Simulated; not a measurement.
# Cs2CuF6: a trial structure relaxed, part 3 of 4

Where does Cs2CuF6 go from the start given, structure reported for this formula (I4/mmm, No. 139)?

DFT PBE, scalar-relativistic, plane waves, PAW.

## (4) The relaxation

input.yaml

```yaml
crystal:
  lattice:
    - [0.0, 4.555332582, 4.555332582]
    - [4.555332582, 0.0, 4.555332582]
    - [4.555332582, 4.555332582, 0.0]
  atoms:
    - { symbol: Cs, position: [0.75, 0.75, 0.75] }
    - { symbol: Cs, position: [0.25, 0.25, 0.25] }
    - { symbol: Cu, position: [0.0, 0.0, 0.0], spin: 0.55 }
    - { symbol: F, position: [0.204570311, 0.204570311, 0.795429689] }
    - { symbol: F, position: [0.795429689, 0.795429689, 0.204570311] }
    - { symbol: F, position: [0.204570311, 0.795429689, 0.204570311] }
    - { symbol: F, position: [0.204570311, 0.795429689, 0.795429689] }
    - { symbol: F, position: [0.795429689, 0.204570311, 0.795429689] }
    - { symbol: F, position: [0.795429689, 0.204570311, 0.204570311] }
basis:
  ecutwfc: 420
kpoints:
  mp_grid: { grid: [8, 8, 8] }
hamiltonian:
  xc: pbe
scf:
  occupations: { method: gaussian, width: 0.1 }
output:
  forces: true
  stress: true
  eigenvalues: true
  populations: true
  write_density: true
  write_potential: true
  elf: true
  volumetric_format: npy
magnetization:
  spin_polarized: true
relax:
  adjacent_minimum: "off"
  f_tol: 0.01
  max_steps: 80
  cell: { stress_tol: 0.05 }
```

The run is started by

```sh
$ dft run input.yaml --threads 1 --pin off --max-ram 2560MiB --backend cpu --events-out ev --progress --plain --runs-dir out
```

The log of the run:

```text
Warning: RAYON_NUM_THREADS=1 ignored (pool sized by the plan → 1); use --threads N
Engine: dft, aarch64-unknown-linux-gnu
Pseudopotentials: kind: paw
Pseudopotential: Cs, paw, valence charge 9, recommended cutoff 420 eV (normal), Cs.paw
Pseudopotential: Cu, paw, valence charge 19, recommended cutoff 420 eV (normal), Cu.paw
Pseudopotential: F, paw, valence charge 7, recommended cutoff 420 eV (normal), F.paw
Functional definition: PBE
  parameter kappa = 0.804
  parameter beta = 0.06672455060314922
  exchange = pbe_x(kappa = kappa, mu = beta*pi^2/3)
  correlation = pbe_c(beta = beta)
Crystal: 9 atoms, lattice volume = 189.056 Å³
Basis set: ecut = 420 eV, 3695 PW (Γ), exchange–correlation on 90×90×90 points (8 copies of the dense FFT grid, shifted against one another)
Bands: 49, of which v1, the nominal top of the filled ones, is band 40 counted from 1 (39 counted from 0)
Symmetry: 48 space group operations
Space group: Fm-3m (ITA 225), of the structure as read, at distance tolerance 5.7e-5 Å
Magnetic group: BNS 225.116 (UNI 1618), of the structure as read, at distance tolerance 5.7e-5 Å
k-points: 29 of 512
Non-local potential: Cs, projectors of the file, l = 0: 3, l = 1: 2, l = 2: 2, l = 3: 2
Non-local potential: Cu, projectors of the file, l = 0: 3, l = 1: 2, l = 2: 3, l = 3: 1
Non-local potential: F, projectors of the file, l = 0: 2, l = 1: 2, l = 2: 1
PAW form: soft (Blöchl's): semilocal exchange-correlation on the pseudo side does not see the compensation charge
PAW one-centre angular grid: Cs, 194 points (default); XC on 64 Gauss nodes
PAW one-centre angular grid: Cu, 590 points (default); XC on 64 Gauss nodes
PAW one-centre angular grid: F, 110 points (default); XC on 64 Gauss nodes
Initial density: superposition of atomic densities (chi_scale 0.1, normalization cell, long waves kept (reshape's long-wave potential 0.00 eV rms))
Starting moments: Σ|m| = 0.55 μB on 1 of 9 sites
Initial wavefunctions: pseudopotential atomic-orbital guess
Functional: x = pbe(κ = 0.804, μ = 0.2195149727645171), c = pbe(β = 0.06672455060314922)
SCF iter   1: F=—  HF=-22826.106589 eV  |F-HF|=—  |Δ(HF+E_count)|=         —  Δρ=8.63e-2 (↑6.43e-2 ↓8.63e-2)  dr2=3.27e1  dr2_m=4.30e-1  M=0.424 μB ∫|m|=0.428 μB  β_m=0.30  ethr=3.10e-3  ⟨swp⟩=6.7  Hψ=11487  notcnv=0  defer=73
preconditioner: auto → Kerker (q_TF=auto, 2.359 Å⁻¹)  [metal: Δε(μ)=0.016 eV  Ē_g=13.202 eV  σ=0.100 eV  W_gap=0.09  n_scr=50 (ndim 8)  ℏωp=22.8 eV  f_vac=0.135  D(μ)=8.72/eV (n_scr^D=64)]
spin=Collinear: Kerker preconditioning applied to the charge; magnetization (m = ρ↑ − ρ↓) channel mixes plain (no charge-response kernel on spin).
SCF iter   2: F=—  HF=-22820.503032 eV  |F-HF|=—  |Δ(HF+E_count)|=    5.60e0  Δρ=4.04e-2 (↑2.34e-2 ↓4.04e-2)  dr2=8.02e0  dr2_m=1.63e-1  M=0.985 μB ∫|m|=0.993 μB  β_m=1.00  ethr=3.10e-3  ⟨swp⟩=3.0  Hψ=6286  notcnv=0  defer=142
SCF iter   3: F=—  HF=-22819.665489 eV  |F-HF|=—  |Δ(HF+E_count)|=   8.38e-1  Δρ=1.98e-2 (↑1.61e-2 ↓1.98e-2)  dr2=3.85e0  dr2_m=2.89e-2  M=1.000 μB ∫|m|=1.033 μB  β_m=0.30  ethr=3.10e-3  ⟨swp⟩=2.3  Hψ=6017  notcnv=0  defer=142
SCF iter   4: F=—  HF=-22819.079745 eV  |F-HF|=—  |Δ(HF+E_count)|=   5.86e-1  Δρ=1.85e-2 (↑1.52e-2 ↓1.85e-2)  dr2=2.87e0  dr2_m=9.97e-3  M=1.000 μB ∫|m|=1.044 μB  β_m=1.00  ethr=3.10e-3  ⟨swp⟩=3.0  Hψ=5324  notcnv=0  defer=136
SCF iter   5: F=—  HF=-22818.032526 eV  |F-HF|=—  |Δ(HF+E_count)|=    1.05e0  Δρ=1.14e-2 (↑8.79e-3 ↓1.14e-2)  dr2=3.68e-1  dr2_m=1.01e-2  M=1.000 μB ∫|m|=1.047 μB  β_m=0.30  ethr=3.10e-3  ⟨swp⟩=3.3  Hψ=5864  notcnv=0  defer=132
SCF iter   6: F=—  HF=-22818.158724 eV  |F-HF|=—  |Δ(HF+E_count)|=   1.26e-1  Δρ=5.59e-3 (↑5.59e-3 ↓5.59e-3)  dr2=2.51e-1  dr2_m=1.46e-4  M=1.000 μB ∫|m|=1.052 μB  β_m=1.00  ethr=4.66e-4  ⟨swp⟩=2.6  Hψ=6072  notcnv=0  defer=131
SCF iter   7: F=—  HF=-22818.286861 eV  |F-HF|=—  |Δ(HF+E_count)|=   1.28e-1  Δρ=1.36e-2 (↑5.94e-3 ↓1.36e-2)  dr2=5.97e-1  dr2_m=2.63e-2  M=1.000 μB ∫|m|=1.053 μB  β_m=0.30  ethr=3.18e-4  ⟨swp⟩=3.2  Hψ=5449  notcnv=0  defer=131
SCF iter   8: F=—  HF=-22818.246380 eV  |F-HF|=—  |Δ(HF+E_count)|=   4.05e-2  Δρ=8.00e-3 (↑3.96e-3 ↓8.00e-3)  dr2=2.48e-1  dr2_m=7.56e-3  M=1.000 μB ∫|m|=1.056 μB  β_m=1.00  ethr=3.18e-4  ⟨swp⟩=1.6  Hψ=3372  notcnv=0  defer=130
SCF iter   9: F=—  HF=-22818.211537 eV  |F-HF|=—  |Δ(HF+E_count)|=   3.48e-2  Δρ=6.91e-3 (↑2.99e-3 ↓6.91e-3)  dr2=1.14e-1  dr2_m=6.94e-3  M=1.000 μB ∫|m|=1.061 μB  β_m=1.00  ethr=3.14e-4  ⟨swp⟩=2.5  Hψ=4290  notcnv=0  defer=130
SCF iter  10: F=—  HF=-22818.220477 eV  |F-HF|=—  |Δ(HF+E_count)|=   8.94e-3  Δρ=4.64e-3 (↑4.05e-3 ↓4.64e-3)  dr2=9.34e-2  dr2_m=1.54e-4  M=1.000 μB ∫|m|=1.060 μB  β_m=1.00  ethr=1.44e-4  ⟨swp⟩=1.0  Hψ=3306  notcnv=0  defer=132
SCF iter  11: F=—  HF=-22818.218645 eV  |F-HF|=—  |Δ(HF+E_count)|=   1.83e-3  Δρ=9.71e-4 (↑4.58e-4 ↓9.71e-4)  dr2=1.46e-3  dr2_m=4.14e-4  M=1.000 μB ∫|m|=1.060 μB  β_m=0.30  ethr=1.18e-4  ⟨swp⟩=2.0  Hψ=4001  notcnv=0  defer=132
Mixer restart at iter 11: flushing history
spin-set hold released at iteration 11 (site moments contracting): the magnetisation degrees of freedom join the quasi-Newton model from the next iteration; the mixer history was flushed
SCF iter  12: F=—  HF=-22818.219762 eV  |F-HF|=—  |Δ(HF+E_count)|=   1.12e-3  Δρ=5.27e-4 (↑3.71e-4 ↓5.27e-4)  dr2=9.37e-4  dr2_m=1.50e-4  M=1.000 μB ∫|m|=1.061 μB  β_m=0.54  ethr=1.85e-6  ⟨swp⟩=2.0  Hψ=4442  notcnv=0  defer=132
SCF iter  13: F=—  HF=-22818.222023 eV  |F-HF|=—  |Δ(HF+E_count)|=   2.26e-3  Δρ=1.26e-3 (↑7.11e-4 ↓1.26e-3)  dr2=5.37e-3  dr2_m=1.35e-4  M=1.000 μB ∫|m|=1.062 μB  β_m=0.20  ethr=1.19e-6  ⟨swp⟩=2.0  Hψ=4943  notcnv=0  defer=132  recentre
SCF iter  14: F=—  HF=-22818.221188 eV  |F-HF|=—  |Δ(HF+E_count)|=   8.34e-4  Δρ=3.89e-4 (↑1.84e-4 ↓3.89e-4)  dr2=6.59e-4  dr2_m=4.45e-5  M=1.000 μB ∫|m|=1.061 μB  β_m=0.48  ethr=1.19e-6  ⟨swp⟩=2.0  Hψ=4914  notcnv=0  defer=132
SCF iter  15: F=—  HF=-22818.221995 eV  |F-HF|=—  |Δ(HF+E_count)|=   8.07e-4  Δρ=1.06e-4 (↑7.58e-5 ↓1.06e-4)  dr2=1.74e-4  dr2_m=1.13e-6  M=1.000 μB ∫|m|=1.063 μB  β_m=0.74  ethr=8.34e-7  ⟨swp⟩=2.0  Hψ=4682  notcnv=0  defer=132
SCF iter  16: F=—  HF=-22818.222073 eV  |F-HF|=—  |Δ(HF+E_count)|=   7.77e-5  Δρ=1.16e-4 (↑6.65e-5 ↓1.16e-4)  dr2=1.03e-4  dr2_m=1.58e-6  M=1.000 μB ∫|m|=1.063 μB  β_m=0.87  ethr=2.21e-7  ⟨swp⟩=1.5  Hψ=2862  notcnv=0  defer=132
SCF iter  17: F=—  HF=-22818.222069 eV  |F-HF|=—  |Δ(HF+E_count)|=   3.38e-6  Δρ=3.70e-5 (↑2.16e-5 ↓3.70e-5)  dr2=5.93e-6  dr2_m=1.55e-7  M=1.000 μB ∫|m|=1.063 μB  β_m=0.93  ethr=1.31e-7  ⟨swp⟩=2.4  Hψ=4411  notcnv=0  defer=132
SCF iter  18: F=—  HF=-22818.222220 eV  |F-HF|=—  |Δ(HF+E_count)|=   1.50e-4  Δρ=1.77e-5 (↑1.32e-5 ↓1.77e-5)  dr2=2.00e-6  dr2_m=7.02e-8  M=1.000 μB ∫|m|=1.063 μB  β_m=0.97  ethr=7.50e-9  ⟨swp⟩=2.0  Hψ=4126  notcnv=0  defer=132
SCF iter  19: F=—  HF=-22818.222220 eV  |F-HF|=—  |Δ(HF+E_count)|=   3.72e-7  Δρ=7.73e-6 (↑7.73e-6 ↓7.39e-6)  dr2=4.41e-7  dr2_m=3.34e-10  M=1.000 μB ∫|m|=1.063 μB  β_m=0.96  ethr=2.53e-9  ⟨swp⟩=2.7  Hψ=5098  notcnv=0  defer=132
SCF iter  20: F=—  HF=-22818.222219 eV  |F-HF|=—  |Δ(HF+E_count)|=   1.28e-7  Δρ=4.93e-6 (↑2.33e-6 ↓4.93e-6)  dr2=1.06e-7  dr2_m=3.88e-9  M=1.000 μB ∫|m|=1.063 μB  β_m=0.98  ethr=5.58e-10  ⟨swp⟩=2.2  Hψ=4549  notcnv=0  defer=132
iter 21 did not close the SCF: its close was put off until two iterations running show no level that it waits for move by more than its bar (scf_convergence_deferred on its scf_iter line)
SCF iter  21: F=-22818.222219 eV  HF=-22818.222219 eV  |F-HF|=1.94e-8  |Δ(HF+E_count)|=   1.41e-8  Δρ=1.51e-6 (↑1.51e-6 ↓1.31e-6)  dr2=1.10e-8  dr2_m=4.08e-11  M=1.000 μB ∫|m|=1.063 μB  β_m=0.84  ethr=1.27e-10  ⟨swp⟩=15.7  Hψ=18794  notcnv=0
iter 22 did not close the SCF: its close was put off until two iterations running show no level that it waits for move by more than its bar (scf_convergence_deferred on its scf_iter line)
SCF iter  22: F=-22818.222219 eV  HF=-22818.222219 eV  |F-HF|=5.66e-9  |Δ(HF+E_count)|=   3.45e-9  Δρ=1.31e-6 (↑5.57e-7 ↓1.31e-6)  dr2=5.95e-9  dr2_m=2.71e-10  M=1.000 μB ∫|m|=1.063 μB  β_m=0.82  ethr=1.40e-11  ⟨swp⟩=4.7  Hψ=14393  notcnv=0
SCF iter  23: F=-22818.222219 eV  HF=-22818.222219 eV  |F-HF|=8.99e-10  |Δ(HF+E_count)|=  6.15e-10  Δρ=5.15e-7 (↑2.24e-7 ↓5.15e-7)  dr2=1.01e-9  dr2_m=4.11e-11  M=1.000 μB ∫|m|=1.063 μB  ethr=7.53e-12  ⟨swp⟩=4.9  Hψ=12812  notcnv=0
SCF 1 converged in 23 iterations: F = -22818.222219 eV  dr2 = 1.01e-9
relax step   1: F+E_penalty+E_count = -22818.22221938 eV  Δ(F+E_penalty+E_count) = +0.000e0 eV  max|allowed force component| = 8.582e-2 eV/Å  Δτ_max = 0.0000 Å  P = -0.080 GPa  Ω = 189.056 Å³  (23 SCF iters, dr2 threshold 1.00e-7 eV, accepted)
[... 16 lines left out ...]
relax step   2: F+E_penalty+E_count = -22818.21871269 eV  Δ(F+E_penalty+E_count) = +3.507e-3 eV  max|allowed force component| = 4.333e-2 eV/Å  Δτ_max = 0.0093 Å  P = -0.185 GPa  Ω = 191.211 Å³  energy of the carried Pulay correction = -5.351e-3 eV  (7 SCF iters, dr2 threshold 4.60e-7 eV, accepted)
[... 11 lines left out ...]
relax step   3: F+E_penalty+E_count = -22818.22020473 eV  Δ(F+E_penalty+E_count) = -1.492e-3 eV  max|allowed force component| = 1.025e-2 eV/Å  Δτ_max = 0.0009 Å  P = -0.044 GPa  Ω = 190.786 Å³  energy of the carried Pulay correction = -4.301e-3 eV  (6 SCF iters, dr2 threshold 1.17e-7 eV, accepted)
[... 9 lines left out ...]
relax step   4: F+E_penalty+E_count = -22818.22055323 eV  Δ(F+E_penalty+E_count) = -3.485e-4 eV  max|allowed force component| = 4.567e-5 eV/Å  Δτ_max = 0.0003 Å  P = +0.000 GPa  Ω = 190.656 Å³  energy of the carried Pulay correction = -3.979e-3 eV  (5 SCF iters, dr2 threshold 6.57e-9 eV, accepted)
[... 10 lines left out ...]
relax step   5: F+E_penalty+E_count = -22818.22501883 eV  Δ(F+E_penalty+E_count) = -4.466e-3 eV  max|allowed force component| = 1.749e-4 eV/Å  Δτ_max = 0.0000 Å  P = +0.046 GPa  Ω = 190.656 Å³  stress off target by 4.58e-2 GPa  SCF on the basis re-selected at this cell (its energy is not comparable with the rows above)  (7 SCF iters)
basis re-selected at this cell: Δ(F+E_penalty+E_count) = -4.466e-3 eV, ΔP = +0.046 GPa vs the last step (what re-selecting the basis moved, of the pressure what is left beyond the Pulay correction that the steps carried, after the strain that the cell walked since its last selection, with what the two solves' SCF thresholds leave and, on support functions, any second-order correction that the steps lacked; it is no measure of the basis error at this ecutwfc). This SCF's stress stands 4.58e-2 GPa from its target on what of the cell is left free (relax.cell.stress_tol is 5.00e-2 GPa) and its largest allowed force component is 1.75e-4 eV/Å (relax.f_tol is 1.00e-2 eV/Å): within both
WARN: The input density's exchange-correlation potential varies sharply where the density is thin. Do not read a vacuum level from v_tot or v_xc, or from such a field of the output density. On a cell that repeats whose density bears no net charge and no dipole along the vacuum's axis use v_es (v_loc + v_h of the components); under efield.dipole_correction with no amplitude use v_es + v_field, which holds any external_charges[].barrier, or the levels of the report's work_function block, which leave it out; under a non-zero efield.amplitude the vacuum is tilted and has no level; on a cell that repeats and bears such a dipole with no correction it is tilted too, and efield.dipole_correction with no amplitude gives each side of its ramp a level where efield: is served; in a cell that repeats whose density bears a net charge (total_charge, or a fill off its count) it is curved and has none; of a slab under crystal.periodic whose density bears no net charge use v_es, which has a level on each side, short of where the two are joined; of another it falls or rises all the way out and has none; of a slab beside external_charges read slab_vacuum_level instead, which it has where they leave it neutral. The grid or the basis barely resolves most such structure, and the values can differ between equally converged runs; as a rule a tighter scf.convergence.dr2_threshold does not remove it. Where the density itself ripples (under the LDA too) a higher basis.ecutwfc lessens it. The files hold the spikes' plane waves up to the density's cutoff. Files: v_tot and the like, and their columns of v_z.tsv (output.write_potential); v_xc and the like, and their columns of v_comp_z.tsv (output.write_potential_components); where files of the output density stand in their place, no point of their own thin density is over the threshold below, and this is of outcome.potential() and, of a run that writes arrays (npy), the arrays of these names. Measured: with its Gaussian average of σ = 0.25 Å subtracted twice, the exchange-correlation potential is over 0.1 eV at 14 of the grid points where the equally averaged density (valence and model cores) is under 1e-3 e/Å³, and 1.28 eV at the most among them, at an averaged density of 9.7e-4 e/Å³. See output.write_potential in the manual, Limitations
SCF converged after 7 iterations
Magnetization: 1.0000 μB (40.0000 up, 39.0000 down)
Absolute magnetization: 1.0617 μB (∫|ρ↑−ρ↓|, with the PAW one-centre terms)
Spin contamination: 0.0055 ħ² per cell (⟨S²⟩ above its minimum at these occupations)
Per-site moments (μB) at R_I (Å): [(0.0003671415116107752, 1.3439580588281494), (0.00036714151161083906, 1.3439580588281494), (0.5024816883594653, 0.766634611911069), (0.07700931366543785, 0.766634611911069), (0.0770093136654378, 0.766634611911069), (0.07700931366543792, 0.766634611911069), (0.07700931366543785, 0.766634611911069), (0.07700931366543792, 0.766634611911069), (0.07700931366543785, 0.766634611911069)]
Free energy (F): -22818.225019 eV
Harris-Foulkes:  -22818.225019 eV  (|F-HF|=3.27e-11)
Internal energy: -22818.175295 eV  (E = F + TS)
E sigma→0 (E₀):  -22818.200157 eV
Entropy (-TS):   -0.049724 eV (-5.525 meV/atom)
Fermi energy:    1.234942 eV
--- Per-component energies (eV) ---
  E_band       = -1039.336380
  E_kinetic    = 1809.572631
  E_local      = -13342.935934  (includes V_loc(G=0)·N_el)
  E_nonlocal   = 867.911127
  E_hartree    = 5725.118464
  E_xc         = -916.329554
  E_vxc        = -980.982651  (∫ρ·V_xc dr)
  E_paw        = -12973.861279  (= ΣΔE_a)
  E_vpaw       = -843.150499  (= ΣTr[D̂ρ^β])
  E_aug_tail   = 0.012444  (compensation charges beyond the density's cutoff)
  E_ewald      = -3987.663194
  E_smearing   = -0.049724  (= −TS)
  E_closure    = -0.000000  (closes the sum)
  Σ components = -22818.225019   (vs F -22818.225019, Δ=0.00e0)
--- Forces (eV/Å), atoms counted from 1 ---
  atom   1  Cs     0.00000000     0.00000000    -0.00000000
  atom   2  Cs     0.00000000    -0.00000000     0.00000000
  atom   3  Cu     0.00000000    -0.00000000    -0.00000000
  atom   4  F      0.00000000    -0.00000000     0.00017492
  atom   5  F     -0.00000000     0.00000000    -0.00017492
  atom   6  F     -0.00000000     0.00017492    -0.00000000
  atom   7  F     -0.00017492    -0.00000000    -0.00000000
  atom   8  F      0.00000000    -0.00017492     0.00000000
  atom   9  F      0.00017492     0.00000000     0.00000000
  max |Σ_I F_I| component: 2.29e-18 eV/Å
--- Stress (GPa, compression-positive) ---
        0.045822      -0.000000      -0.000000
       -0.000000       0.045822      -0.000000
       -0.000000      -0.000000       0.045822
  P = ⅓ Tr σ = 0.0458 GPa (0.458 kbar)
--- Band table (eV; the first three rows and the last of 58) ---
  k-point 0 ↑: bands = ["-113.1142", "-70.3942", "-70.3942", "-70.3942", "-20.0242", "-19.4462", "-19.4462", "-19.4462", "-19.3386", "-19.3386", "-16.6606", "-16.6406", "-4.1323", "-4.1323", "-4.1323", "-4.0995", "-4.0995", "-3.6126", "-3.6126", "-3.6126", "-3.4325", "-2.7462", "-2.7462", "-2.7462", "-1.8444", "-1.8444", "-1.8444", "-0.2857", "-0.2857", "-0.2857", "-0.1281", "-0.1281", "-0.1281", "0.0834", "0.0834", "0.0834", "0.2520", "0.2520", "0.2520", "1.2847", "1.2847", "7.5940", "9.2076", "9.2076", "9.8381", "9.8381", "9.8381", "11.9684", "11.9684"]
[... 3 lines left out ...]
--- Relaxed structure (4 steps of the walk, 4 accepted, 1 SCFs on fresh bases) ---
  F+E_penalty+E_count = -22818.22501883 eV   max|allowed force component| = 1.749e-4 eV/Å   (the final SCF, on the basis selected at the relaxed cell)
  cell:  # Å, volume = 190.6558 Å³
    - [-1.5286116098686772e-34, 4.56814636757324, 4.56814636757324]
    - [4.56814636757324, 1.1464587074015075e-34, 4.56814636757324]
    - [4.56814636757324, 4.56814636757324, -4.203681927138861e-34]
  atoms:
    - { symbol: Cs, position: [0.75, 0.75, 0.75] }
    - { symbol: Cs, position: [0.25, 0.25, 0.25] }
    - { symbol: Cu, position: [-2.3800724820172965e-20, 2.1156199840153748e-20, -1.851167486013464e-20] }
    - { symbol: F, position: [0.2034203811068717, 0.2034203811068717, 0.7965796188931283] }
    - { symbol: F, position: [0.7965796188931283, 0.7965796188931283, 0.20342038110687166] }
    - { symbol: F, position: [0.20342038110687166, 0.7965796188931283, 0.20342038110687166] }
    - { symbol: F, position: [0.20342038110687166, 0.7965796188931283, 0.7965796188931282] }
    - { symbol: F, position: [0.7965796188931283, 0.20342038110687166, 0.7965796188931282] }
    - { symbol: F, position: [0.7965796188931283, 0.20342038110687166, 0.20342038110687166] }
--- Löwdin populations: 9 sites ---
  site symbol       q [e]    m [muB]
     0     Cs      8.1238    -0.0005
     1     Cs      8.1238    -0.0005
     2     Cu     17.2628     0.4418
     3      F      7.5266     0.0923
     4      F      7.5266     0.0923
     5      F      7.5266     0.0923
     6      F      7.5266     0.0923
     7      F      7.5266     0.0923
     8      F      7.5266     0.0923
  spilling = 0.004181 (of n_electrons = 79.000000)
```

Wall time 2.9 min (1 thread of Arm Neoverse V2, shared host); peak memory 0.73 GiB.

The steps of the relaxation:

| step | energy from step 1 (eV/cell) | largest force component (eV/Å) | pressure (GPa) | volume (Å³) |
| --- | --- | --- | --- | --- |
| 1 | 0.0000 | 0.0858 | -0.08 | 189.06 |
| 2 | 0.0035 | 0.0433 | -0.19 | 191.21 |
| 3 | 0.0020 | 0.0103 | -0.04 | 190.79 |
| 4 | 0.0017 | 0.0000 | 0.00 | 190.66 |
| 5 | -0.0028 | 0.0002 | 0.05 | 190.66 |

Step 1 is the start. Step 5 repeats the geometry before it on a plane-wave basis chosen anew for that cell, so its energy need not be comparable with the rows above. The walk judges its steps with a correction for the finite basis (Pulay term) that this column leaves out, so accepted steps can climb here and lower ones be refused.

Lengths and angles in the start's conventional setting:

|  | before | after | change |
| --- | --- | --- | --- |
| a (Å) | 9.111 | 9.136 | +0.3 % |
| b (Å) | 9.111 | 9.136 | +0.3 % |
| c (Å) | 9.111 | 9.136 | +0.3 % |
| volume (Å³/atom) | 21.01 | 21.18 | +0.8 % |
| shortest distance (Å) | 1.864 | 1.859 | -0.3 % |
| space group (0.01 Å) | Fm-3m | Fm-3m | same |

The run keeps the 48 symmetry operations of the start, so it could not have lowered the symmetry.

Site by site:

```
atom  moment in the atom's sphere (μB)  Löwdin electrons
 Cs1                              0.00              8.12
 Cs2                              0.00              8.12
 Cu3                              0.50             17.26
  F4                              0.08              7.53
  F5                              0.08              7.53
  F6                              0.08              7.53
  F7                              0.08              7.53
  F8                              0.08              7.53
  F9                              0.08              7.53
```

The Löwdin counts miss 0.33 of the 79 electrons, which the atomic orbitals do not span, so they are no charges.

The maps below are laid out on this run's own conventional cell (a, b, c = 9.136, 9.136, 9.136 Å).

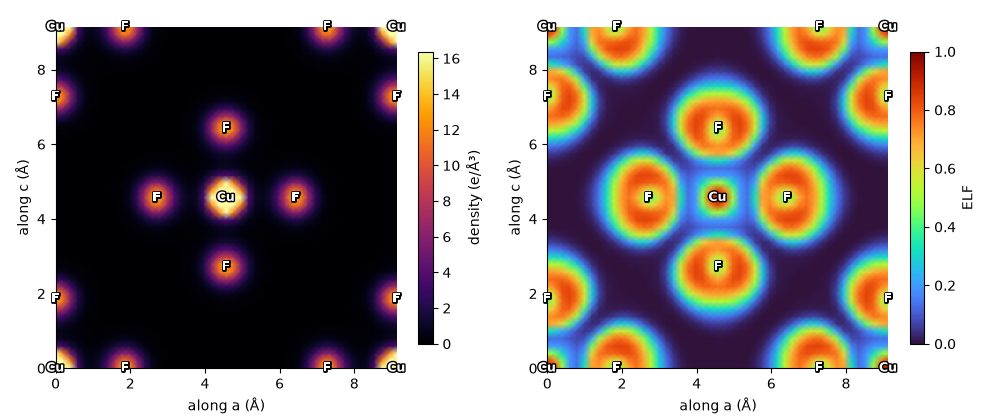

Density (left) and ELF (right) in a lattice plane of the grid's cell (edges 9.14 and 9.14 Å, at 0.000 of the third edge), which holds Cu and F. Only atoms in the plane are labelled; the density scale stops at 16.38 e/Å³. Both are smooth fields of the valence electrons: close to the nuclei they are not physical.

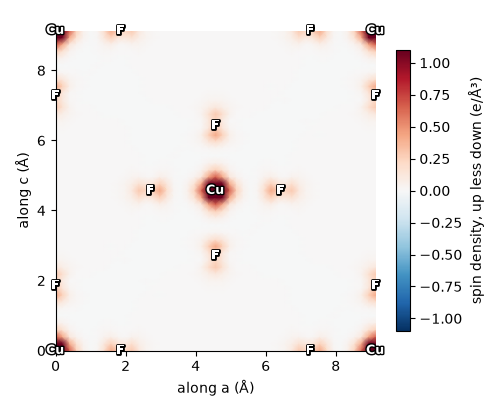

Spin density in a lattice plane of the grid's cell (edges 9.14 and 9.14 Å, at 0.000 of the third edge), which holds Cu and F.

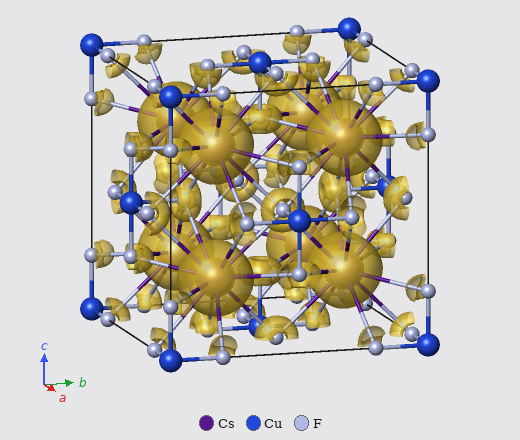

Surface of ELF = 0.79, drawn in one cell.

Maxima of ELF outside the ion cores: 0.85 beside F, off the lines to its neighbours, 0.6 Å from F.

(Part 3 of 4 ends here.)
